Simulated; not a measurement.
# BO (doublet): correlated methods under varied settings at distance B1–O2 = 2.180 Å

Aim: run BO (doublet) at one geometry under a spread of methods and options, and see what each costs and gives.

Computed with an electronic-structure code, Gaussian basis. Level: the settings change from run to run.

22 further runs of the same task are left out: 4 for a known fault of the program, 15 that didn't finish, 3 set aside as unsound or not needed.

**1. The system**

The geometry derives from a PBE0/def2-TZVP stationary point (not a proven minimum). One bond is set to the value named and the two fragments are kept rigid.

2 atoms, charge 0, spin multiplicity 2.

Atoms are counted from 1 here; the program's logs count them from 0.

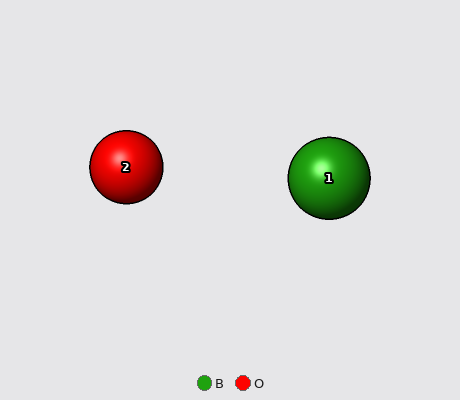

The geometry (boron green, oxygen red); atoms are numbered from 1 in the order of the file.

**2. NEVPT4(SD)(5,4)/cc-pVDZ**

Input file in.yaml:

```yaml
crystal:
  periodic: [false, false, false]
  atoms:
    - {symbol: B, position_ang: [0.000000, 0.000000, 0.000000]}
    - {symbol: O, position_ang: [0.000000, 0.000000, 2.180000]}
basis:
  gaussian: {orbitals: cc-pVDZ}
magnetization: {spin_polarized: false, initial_magnetization: 1}
correlation: {method: fic_nevpt4_sd, electrons: all, active_space: {window: {electrons: 5, orbitals: 4}}}
```

On the command line:

```sh
$ dft run in.yaml --threads 1 --pin off --events-out ev --progress --plain --max-ram 2393MiB
```

The log of the run:

```text
Functional definition: HF
  name "HF"
  cite "Fock, Z. Phys. 61, 126 (1930) doi:10.1007/BF01340294"
  parent pbe
  exchange = exact_x
  correlation = 0
260 factors; integrals over basis functions are off by at most 9.0e-4 eV
mean field evaluation 1: about -2693.5138 eV, gradient 4.0e1 eV
mean field evaluation 2: about -2693.5143 eV, gradient 4.0e1 eV
mean field evaluation 4: about -2699.9213 eV, gradient 1.8e1 eV
mean field evaluation 8: about -2700.9984 eV, gradient 5.1e-1 eV
mean field evaluation 16: about -2701.0133 eV, gradient 2.2e-6 eV
mean field evaluation 32: about -2698.5416 eV, gradient 1.6e1 eV
mean field evaluation 64: about -2698.6999 eV, gradient 3.3e-3 eV
mean field evaluation 96: about -2702.2829 eV, gradient 3.2e-1 eV
mean field evaluation 128: about -2698.7364 eV, gradient 7.4e-1 eV
mean field evaluation 160: about -2701.0133 eV, gradient 3.5e-4 eV
mean field evaluation 192: about -2701.0106 eV, gradient 2.8e-1 eV
mean field -2702.28347631 eV, -99.3070860807 hartree, gradient 2.7e-6 eV, S^2 0.750000; 14 other end points of the search recorded, 0 dependent functions left out
reference -2702.28347631 eV, -99.3070860807 hartree; 7, 6 occupied and 21, 22 virtual orbitals, 260 factors
state -2703.62342524 eV, -99.3563282957 hartree
state -2703.62342524 eV, -99.3563282957 hartree; corrected -2709.01684156 eV, -99.5545326897 hartree
state -2702.89662422 eV, -99.3296188511 hartree
state -2702.89662422 eV, -99.3296188511 hartree; corrected -2709.00679693 eV, -99.5541635563 hartree
state -2703.62342524 eV, -99.3563282957 hartree; corrected -2709.01684156 eV, -99.5545326897 hartree
Total energy: -2709.01684156 eV, -99.5545326897 hartree
```

It took 1.9 s on 1 thread of Arm Neoverse V1, shared host.

From the report: 12 determinants; active occupations 2.00, 1.84, 1.00, 0.17.

**3. NEVPT4(SD)(5,4)/6-31G**

Input file in.yaml:

```yaml
crystal:
  periodic: [false, false, false]
  atoms:
    - {symbol: B, position_ang: [0.000000, 0.000000, 0.000000]}
    - {symbol: O, position_ang: [0.000000, 0.000000, 2.180000]}
basis:
  gaussian: {orbitals: 6-31G, point_charges: [{charge: -0.50, position_ang: [3.156, 0.677, 0.061]}]}
magnetization: {spin_polarized: false, initial_magnetization: 1}
correlation: {method: fic_nevpt4_sd, electrons: valence, active_space: {window: {electrons: 5, orbitals: 4}, states: [{multiplicity: 2, weights: [1, 0.5, 1, 0.5]}], root: 0}}
```

Launched as before.

The log of the run:

```text
Functional definition: HF
  name "HF"
  cite "Fock, Z. Phys. 61, 126 (1930) doi:10.1007/BF01340294"
  parent pbe
  exchange = exact_x
  correlation = 0
336 factors; integrals over basis functions are off by at most 4.1e-8 eV
mean field evaluation 1: about -2691.8782 eV, gradient 4.3e1 eV
mean field evaluation 2: about -2691.8790 eV, gradient 4.3e1 eV
mean field evaluation 4: about -2700.0842 eV, gradient 1.4e1 eV
mean field evaluation 8: about -2700.8276 eV, gradient 4.0e-1 eV
mean field evaluation 16: about -2701.1489 eV, gradient 2.1e0 eV
mean field evaluation 32: about -2702.0920 eV, gradient 5.5e-2 eV
mean field evaluation 64: about -2702.0917 eV, gradient 3.0e-2 eV
mean field evaluation 96: about -2702.0572 eV, gradient 2.1e-1 eV
mean field evaluation 128: about -2700.8314 eV, gradient 1.6e-5 eV
mean field -2702.09241947 eV, -99.3000648714 hartree, gradient 3.6e-6 eV, S^2 0.750000; 11 other end points of the search recorded, 0 dependent functions left out
reference -2702.09241947 eV, -99.3000648714 hartree; 7, 6 occupied and 11, 12 virtual orbitals, 336 factors
state -2703.24009335 eV, -99.3422411088 hartree
state -2703.19312162 eV, -99.3405149295 hartree
state -2700.68548692 eV, -99.2483610541 hartree
state -2699.79518507 eV, -99.2156430643 hartree
state -2703.24009335 eV, -99.3422411088 hartree; corrected -2706.60276090 eV, -99.4658168620 hartree
state -2703.19312162 eV, -99.3405149295 hartree; corrected -2706.55338400 eV, -99.4640022942 hartree
state -2700.68548692 eV, -99.2483610541 hartree; corrected -2705.01991842 eV, -99.4076484735 hartree
state -2699.79518507 eV, -99.2156430643 hartree; corrected -2702.90284555 eV, -99.3298474805 hartree
Total energy: -2706.60276090 eV, -99.4658168620 hartree
```

Wall time 0.81 s (1 thread of Arm Neoverse V1, shared host).

From the report: 24 determinants; active occupations (of the averaged states) 1.65, 1.53, 1.48, 0.34.

**4. BCCD on ROHF/6-31++G****

Input file in.yaml:

```yaml
crystal:
  periodic: [false, false, false]
  atoms:
    - {symbol: B, position_ang: [0.000000, 0.000000, 0.000000]}
    - {symbol: O, position_ang: [0.000000, 0.000000, 2.180000]}
basis:
  gaussian: {orbitals: "6-31++G**", fitting: {mean_field: def2-universal-jkfit}}
magnetization: {spin_polarized: false, initial_magnetization: 1}
correlation: {method: bccd, electrons: all}
accuracy: high
scf: {lower_state_search: full}
output: {forces: true}
```

Launched as before.

The log of the run:

```text
Functional definition: HF
  name "HF"
  cite "Fock, Z. Phys. 61, 126 (1930) doi:10.1007/BF01340294"
  parent pbe
  exchange = exact_x
  correlation = 0
152 factors; integrals over basis functions are off by at most 7.9e-2 eV
mean field evaluation 1: about -2693.6788 eV, gradient 4.1e1 eV
mean field evaluation 2: about -2633.7954 eV, gradient 1.5e2 eV
mean field evaluation 4: about -2700.8287 eV, gradient 5.5e0 eV
mean field evaluation 8: about -2701.0844 eV, gradient 2.8e-1 eV
mean field evaluation 16: about -2701.6457 eV, gradient 1.8e0 eV
mean field evaluation 32: about -2701.0844 eV, gradient 2.8e-1 eV
mean field evaluation 64: about -2698.4186 eV, gradient 6.6e0 eV
mean field evaluation 96: about -2698.5281 eV, gradient 1.2e0 eV
mean field evaluation 128: about -2702.2092 eV, gradient 1.5e0 eV
mean field evaluation 160: about -2699.8523 eV, gradient 1.9e1 eV
mean field evaluation 192: about -2700.8940 eV, gradient 3.4e0 eV
mean field evaluation 224: about -2698.4142 eV, gradient 1.0e0 eV
mean field evaluation 256: about -2697.2686 eV, gradient 1.6e-1 eV
mean field evaluation 288: about -2702.2314 eV, gradient 2.4e-4 eV
mean field evaluation 320: about -2699.1541 eV, gradient 4.7e0 eV
mean field evaluation 352: about -2698.8282 eV, gradient 4.9e-3 eV
mean field evaluation 384: about -2693.9395 eV, gradient 1.1e0 eV
mean field evaluation 416: about -2692.7106 eV, gradient 2.4e-2 eV
mean field evaluation 448: about -2692.9318 eV, gradient 9.7e-4 eV
mean field evaluation 480: about -2698.8258 eV, gradient 5.0e-1 eV
mean field evaluation 512: about -2694.7879 eV, gradient 2.2e0 eV
mean field evaluation 544: about -2692.8467 eV, gradient 1.6e0 eV
mean field evaluation 576: about -2692.8543 eV, gradient 1.7e0 eV
mean field evaluation 608: about -2692.3586 eV, gradient 3.4e-2 eV
mean field evaluation 640: about -2698.8282 eV, gradient 1.6e-3 eV
mean field -2702.23142236 eV, -99.3051731334 hartree, gradient 5.2e-9 eV, S^2 0.750000; 20 other end points of the search recorded, 0 dependent functions left out
mean field evaluation 672: about -2669.4525 eV, gradient 8.0e1 eV
mean field evaluation 704: about -2701.2140 eV, gradient 1.9e0 eV
mean field evaluation 736: about -2702.6312 eV, gradient 1.3e0 eV
mean field evaluation 768: about -2702.7818 eV, gradient 4.3e-1 eV
mean field evaluation 800: about -2691.3760 eV, gradient 1.4e1 eV
mean field evaluation 832: about -2702.3146 eV, gradient 7.2e-1 eV
mean field evaluation 864: about -2702.7422 eV, gradient 2.5e0 eV
mean field evaluation 896: about -2700.6455 eV, gradient 7.9e-4 eV
mean field evaluation 928: about -2700.7538 eV, gradient 2.7e-1 eV
mean field evaluation 960: about -2700.4346 eV, gradient 4.6e0 eV
mean field evaluation 992: about -2696.9490 eV, gradient 5.2e0 eV
mean field evaluation 1024: about -2702.1707 eV, gradient 2.2e0 eV
determinant -2702.23142236 eV, -99.3051731334 hartree, with singles and doubles -2709.13331839 eV, -99.5588131343 hartree
determinant -2701.08606934 eV, -99.2630821863 hartree, with singles and doubles -2708.04224673 eV, -99.5187169905 hartree
determinant -2698.82821372 eV, -99.1801075229 hartree, with singles and doubles -2705.04631374 eV, -99.4086184836 hartree
determinant -2698.42151449 eV, -99.1651616017 hartree, with singles and doubles -2704.35104748 eV, -99.3830679198 hartree
determinant -2701.92922471 eV, -99.2940675748 hartree, with singles and doubles -2709.12728439 eV, -99.5585913888 hartree
determinant -2701.92922471 eV, -99.2940675748 hartree, with singles and doubles -2709.11631970 eV, -99.5581884441 hartree
determinant -2702.23142236 eV, -99.3051731334 hartree, with singles and doubles -2709.11646046 eV, -99.5581936168 hartree
unrestricted determinant -2702.80895848 eV, -99.3263971945 hartree, S^2 1.3137
reference -2702.23142236 eV, -99.3051731334 hartree; 7, 6 occupied and 31, 32 virtual orbitals, 152 factors
second order -5.94736233 eV of doubles, -0.07400293 eV of singles
cycle   1  -6.80371479 eV  change    8.1e-2 eV  update   4.4e-2
cycle   2  -6.81535882 eV  change   -1.2e-2 eV  update   1.6e-2
cycle   3  -6.82715270 eV  change   -1.2e-2 eV  update   7.7e-3
cycle   4  -6.81852227 eV  change    8.6e-3 eV  update   4.3e-3
cycle   5  -6.82176885 eV  change   -3.2e-3 eV  update   3.3e-3
cycle   6  -6.82164616 eV  change    1.2e-4 eV  update   2.4e-3
cycle   7  -6.82242323 eV  change   -7.8e-4 eV  update   1.3e-3
cycle   8  -6.82151578 eV  change    9.1e-4 eV  update   6.4e-4
cycle   9  -6.82114884 eV  change    3.7e-4 eV  update   2.2e-4
cycle  10  -6.82103170 eV  change    1.2e-4 eV  update   1.1e-4
cycle  11  -6.82090172 eV  change    1.3e-4 eV  update   6.7e-5
cycle  12  -6.82086164 eV  change    4.0e-5 eV  update   4.2e-5
cycle  13  -6.82085006 eV  change    1.2e-5 eV  update   2.3e-5
cycle  14  -6.82084934 eV  change    7.2e-7 eV  update   1.2e-5
cycle  15  -6.82085110 eV  change   -1.8e-6 eV  update   5.3e-6
cycle  16  -6.82084813 eV  change    3.0e-6 eV  update   2.5e-6
cycle  17  -6.82084881 eV  change   -6.8e-7 eV  update   1.5e-6
cycle  18  -6.82084702 eV  change    1.8e-6 eV  update   7.8e-7
cycle  19  -6.82084717 eV  change   -1.6e-7 eV  update   3.7e-7
cycle  20  -6.82084677 eV  change    4.0e-7 eV  update   2.9e-7
cycle  21  -6.82084673 eV  change    3.7e-8 eV  update   1.3e-7
cycle  22  -6.82084673 eV  change  -8.9e-10 eV  update   7.1e-8
cycle  23  -6.82084666 eV  change    7.4e-8 eV  update   6.8e-8
cycle  24  -6.82084671 eV  change   -5.2e-8 eV  update   3.5e-8
cycle  25  -6.82084671 eV  change    8.1e-9 eV  update   2.1e-8
cycle  26  -6.82084670 eV  change    2.5e-9 eV  update   1.0e-8
cycle  27  -6.82084670 eV  change  -3.6e-10 eV  update   6.5e-9
cycle  28  -6.82084670 eV  change    5.4e-9 eV  update   3.4e-9
cycle  29  -6.82084670 eV  change   8.7e-10 eV  update   2.0e-9
cycle  30  -6.82084670 eV  change   4.0e-10 eV  update   1.0e-9
WARN: the results are in doubt because among natural orbitals full CI differs from the method by -0.259 eV
the calculation of the forces begins
Total energy: -2709.05226905 eV, -99.5558346261 hartree
Atom 0 at     0.000000     0.000000     0.000000 Å, force    -0.000000    -0.000000     3.700176 eV/Å
Atom 1 at     0.000000     0.000000     2.180000 Å, force     0.000000     0.000000    -3.700176 eV/Å
Dipole moment:    -0.000000    -0.000000    -0.706553 e Å
In doubt: among natural orbitals full CI differs from the method by -0.259 eV
```

Wall time 9 s (1 thread of Arm Neoverse V1, shared host).

From the report: correlation -6.8208 eV; largest double amplitude 0.07. The program marks this result as in doubt; its last lines say why.

**5. CCSDT(Q)/B on ROHF/6-31G**

Input file in.yaml:

```yaml
crystal:
  periodic: [false, false, false]
  atoms:
    - {symbol: B, position_ang: [0.000000, 0.000000, 0.000000]}
    - {symbol: O, position_ang: [0.000000, 0.000000, 2.180000]}
basis:
  gaussian: {orbitals: 6-31G, point_charges: [{charge: 0.50, position_ang: [4.520, 0.455, 0.467]}]}
magnetization: {spin_polarized: false, initial_magnetization: 1}
correlation: {method: ccsdt_q_b, electrons: outside_noble_gas, diis_vectors: 2}
scf: {lower_state_search: off}
output: {forces: true}
```

Same command.

The log of the run:

```text
Functional definition: HF
  name "HF"
  cite "Fock, Z. Phys. 61, 126 (1930) doi:10.1007/BF01340294"
  parent pbe
  exchange = exact_x
  correlation = 0
these checks for a lower state are left out or cut short: starts, cluster_reference, orbital_swaps, neighbouring_geometries, increment
336 factors; integrals over basis functions are off by at most 4.1e-8 eV
mean field evaluation 1: about -2692.1911 eV, gradient 4.1e1 eV
mean field evaluation 2: about -2692.1918 eV, gradient 4.1e1 eV
mean field evaluation 4: about -2699.7032 eV, gradient 1.5e1 eV
mean field evaluation 8: about -2700.5022 eV, gradient 4.4e-1 eV
mean field evaluation 16: about -2700.5116 eV, gradient 1.5e-2 eV
mean field evaluation 32: about -2701.7650 eV, gradient 1.7e-3 eV
mean field -2701.76500905 eV, -99.2880327605 hartree, gradient 4.8e-8 eV, S^2 0.750000; 0 other end points of the search recorded, 0 dependent functions left out
2 core orbitals not correlated: weight in the atoms' cores, before any rotation towards them, 1.000 or more for the frozen orbitals, at most 0.000 for the correlated occupied ones
reference -2701.76500905 eV, -99.2880327605 hartree; 5, 4 occupied and 11, 12 virtual orbitals, 336 factors
second order -3.87371497 eV of doubles, -0.01575162 eV of singles
cycle   1  -4.11904263 eV  change   -2.3e-1 eV  update   1.5e-1
cycle   2  -4.46164243 eV  change   -3.4e-1 eV  update   1.1e-1
cycle   3  -4.82494251 eV  change   -3.6e-1 eV  update   6.1e-2
cycle   4  -4.80517380 eV  change    2.0e-2 eV  update   3.7e-2
cycle   5  -4.92922817 eV  change   -1.2e-1 eV  update   3.3e-2
cycle   6  -4.92371493 eV  change    5.5e-3 eV  update   1.7e-2
cycle   7  -4.93747095 eV  change   -1.4e-2 eV  update   1.4e-2
cycle   8  -4.94703210 eV  change   -9.6e-3 eV  update   1.3e-2
cycle   9  -4.94309691 eV  change    3.9e-3 eV  update   1.1e-2
cycle  10  -4.96048694 eV  change   -1.7e-2 eV  update   9.1e-3
cycle  11  -4.95646288 eV  change    4.0e-3 eV  update   6.4e-3
cycle  12  -4.96581873 eV  change   -9.4e-3 eV  update   5.9e-3
cycle  13  -4.96766104 eV  change   -1.8e-3 eV  update   4.0e-3
cycle  14  -4.96676294 eV  change    9.0e-4 eV  update   4.0e-3
cycle  15  -4.97001041 eV  change   -3.2e-3 eV  update   2.4e-3
cycle  16  -4.96888238 eV  change    1.1e-3 eV  update   2.5e-3
cycle  17  -4.97257361 eV  change   -3.7e-3 eV  update   2.0e-3
cycle  18  -4.97310773 eV  change   -5.3e-4 eV  update   2.3e-3
cycle  19  -4.97347858 eV  change   -3.7e-4 eV  update   2.1e-3
cycle  20  -4.97444780 eV  change   -9.7e-4 eV  update   1.1e-3
cycle  21  -4.97514763 eV  change   -7.0e-4 eV  update   1.1e-3
cycle  22  -4.97559912 eV  change   -4.5e-4 eV  update   9.0e-4
cycle  23  -4.97657631 eV  change   -9.8e-4 eV  update   1.1e-3
cycle  24  -4.97638697 eV  change    1.9e-4 eV  update   6.2e-4
cycle  25  -4.97669774 eV  change   -3.1e-4 eV  update   5.7e-4
cycle  26  -4.97681020 eV  change   -1.1e-4 eV  update   3.8e-4
cycle  27  -4.97689425 eV  change   -8.4e-5 eV  update   3.6e-4
cycle  28  -4.97728159 eV  change   -3.9e-4 eV  update   3.0e-4
cycle  29  -4.97720052 eV  change    8.1e-5 eV  update   2.8e-4
cycle  30  -4.97760307 eV  change   -4.0e-4 eV  update   2.7e-4
cycle  31  -4.97745194 eV  change    1.5e-4 eV  update   2.7e-4
cycle  32  -4.97760065 eV  change   -1.5e-4 eV  update   1.9e-4
cycle  33  -4.97767220 eV  change   -7.2e-5 eV  update   1.3e-4
cycle  34  -4.97774889 eV  change   -7.7e-5 eV  update   1.3e-4
cycle  35  -4.97784547 eV  change   -9.7e-5 eV  update   1.0e-4
cycle  36  -4.97785094 eV  change   -5.5e-6 eV  update   1.2e-4
cycle  37  -4.97783323 eV  change    1.8e-5 eV  update   6.7e-5
cycle  38  -4.97786444 eV  change   -3.1e-5 eV  update   6.0e-5
cycle  39  -4.97786976 eV  change   -5.3e-6 eV  update   4.8e-5
cycle  40  -4.97789756 eV  change   -2.8e-5 eV  update   4.8e-5
cycle  41  -4.97794859 eV  change   -5.1e-5 eV  update   4.3e-5
cycle  42  -4.97791308 eV  change    3.6e-5 eV  update   4.1e-5
cycle  43  -4.97794700 eV  change   -3.4e-5 eV  update   3.3e-5
cycle  44  -4.97794031 eV  change    6.7e-6 eV  update   2.7e-5
cycle  45  -4.97795825 eV  change   -1.8e-5 eV  update   2.3e-5
cycle  46  -4.97797933 eV  change   -2.1e-5 eV  update   1.8e-5
cycle  47  -4.97798007 eV  change   -7.4e-7 eV  update   2.1e-5
cycle  48  -4.97798453 eV  change   -4.5e-6 eV  update   1.4e-5
cycle  49  -4.97798782 eV  change   -3.3e-6 eV  update   1.3e-5
cycle  50  -4.97798633 eV  change    1.5e-6 eV  update   8.1e-6
cycle  51  -4.97799145 eV  change   -5.1e-6 eV  update   7.5e-6
cycle  52  -4.97799450 eV  change   -3.1e-6 eV  update   6.7e-6
cycle  53  -4.97799495 eV  change   -4.4e-7 eV  update   7.3e-6
cycle  54  -4.97800044 eV  change   -5.5e-6 eV  update   5.5e-6
cycle  55  -4.97799722 eV  change    3.2e-6 eV  update   5.0e-6
cycle  56  -4.97799986 eV  change   -2.6e-6 eV  update   3.8e-6
cycle  57  -4.97800070 eV  change   -8.5e-7 eV  update   3.3e-6
cycle  58  -4.97800309 eV  change   -2.4e-6 eV  update   3.5e-6
cycle  59  -4.97800533 eV  change   -2.2e-6 eV  update   2.4e-6
cycle  60  -4.97800497 eV  change    3.6e-7 eV  update   2.7e-6
cycle  61  -4.97800496 eV  change    7.4e-9 eV  update   1.6e-6
cycle  62  -4.97800543 eV  change   -4.7e-7 eV  update   1.3e-6
cycle  63  -4.97800527 eV  change    1.6e-7 eV  update   1.1e-6
cycle  64  -4.97800624 eV  change   -9.6e-7 eV  update   1.1e-6
cycle  65  -4.97800656 eV  change   -3.3e-7 eV  update   9.4e-7
cycle  66  -4.97800633 eV  change    2.3e-7 eV  update   9.3e-7
cycle  67  -4.97800669 eV  change   -3.6e-7 eV  update   6.5e-7
cycle  68  -4.97800661 eV  change    8.1e-8 eV  update   5.8e-7
cycle  69  -4.97800721 eV  change   -5.9e-7 eV  update   5.3e-7
cycle  70  -4.97800743 eV  change   -2.3e-7 eV  update   4.7e-7
cycle  71  -4.97800744 eV  change   -4.0e-9 eV  update   5.0e-7
cycle  72  -4.97800750 eV  change   -6.1e-8 eV  update   3.4e-7
cycle  73  -4.97800755 eV  change   -5.1e-8 eV  update   2.8e-7
cycle  74  -4.97800766 eV  change   -1.1e-7 eV  update   2.1e-7
cycle  75  -4.97800776 eV  change   -1.0e-7 eV  update   2.2e-7
cycle  76  -4.97800757 eV  change    1.9e-7 eV  update   1.8e-7
cycle  77  -4.97800765 eV  change   -7.9e-8 eV  update   1.9e-7
cycle  78  -4.97800772 eV  change   -7.2e-8 eV  update   1.4e-7
cycle  79  -4.97800772 eV  change    3.2e-9 eV  update   1.4e-7
cycle  80  -4.97800773 eV  change   -1.7e-8 eV  update   1.2e-7
cycle  81  -4.97800773 eV  change   6.6e-10 eV  update   1.2e-7
cycle  82  -4.97800776 eV  change   -3.1e-8 eV  update   1.1e-7
cycle  83  -4.97800782 eV  change   -5.7e-8 eV  update   9.4e-8
cycle  84  -4.97800780 eV  change    1.9e-8 eV  update   9.1e-8
cycle   1  -4.97800791 eV  update   1.0e-7
cycle   2  -4.97800790 eV  change    9.5e-9 eV  update   7.7e-8
cycle   3  -4.97800795 eV  change   -4.7e-8 eV  update   7.0e-8
cycle   4  -4.97800800 eV  change   -5.7e-8 eV  update   5.6e-8
cycle   5  -4.97800801 eV  change   -6.1e-9 eV  update   4.3e-8
cycle   6  -4.97800807 eV  change   -6.4e-8 eV  update   3.4e-8
cycle   7  -4.97800806 eV  change    1.1e-8 eV  update   2.5e-8
cycle   8  -4.97800806 eV  change   -1.9e-9 eV  update   2.4e-8
cycle   9  -4.97800807 eV  change   -8.2e-9 eV  update   1.8e-8
cycle  10  -4.97800806 eV  change    1.1e-8 eV  update   1.2e-8
cycle  11  -4.97800806 eV  change   -1.3e-9 eV  update   9.9e-9
perturbative correction -0.03406732 eV, -0.0012519511 hartree
the calculation of the forces begins
Total energy: -2706.77708444 eV, -99.4722231337 hartree
Atom 0 at     0.000000     0.000000     0.000000 Å, force    -0.081848    -0.008239     3.056395 eV/Å
Atom 1 at     0.000000     0.000000     2.180000 Å, force     0.070068     0.007053    -3.091406 eV/Å
Dipole moment:    -0.041437    -0.004171    -0.497800 e Å
Checks for a lower state left out: starts, cluster_reference, orbital_swaps, neighbouring_geometries, increment
```

Run time: 20 s. Hardware: 1 thread of Arm Neoverse V1, shared host.

From the report: correlation -5.0121 eV; T1 0.057; largest double amplitude 0.19.

**6. The runs in one table**

 † marks a result that the program doubts.

| level | correlated | functions | energy (eV) | time |
| --- | --- | --- | --- | --- |
| NEVPT4(SD)(5,4)/cc-pVDZ | all | 28 | -2709.0168 | 1.9 s |
| NEVPT4(SD)(5,4)/6-31G (lowest root of an average, beside a point charge) | valence | 18 | -2706.6028 | 0.81 s |
| BCCD on ROHF/6-31++G** † | all | 38 | -2709.0523 | 9 s |
| CCSDT(Q)/B on ROHF/6-31G (beside a point charge) | outside noble gas | 18 | -2706.7771 | 20 s |

**7. Outcome**

```
quantity                                                                             value
    runs                                                                                 4
quickest  NEVPT4(SD)(5,4)/6-31G (lowest root of an average, beside a point charge), 0.81 s
 slowest                            CCSDT(Q)/B on ROHF/6-31G (beside a point charge), 20 s
```

In words: Total energies in different bases, with other cores or another treatment of relativity can't be set against each other. CCSDT(Q)/B on ROHF/6-31G (beside a point charge) took 24 times as long as NEVPT4(SD)(5,4)/6-31G (lowest root of an average, beside a point charge); the jobs differ in more than the method.
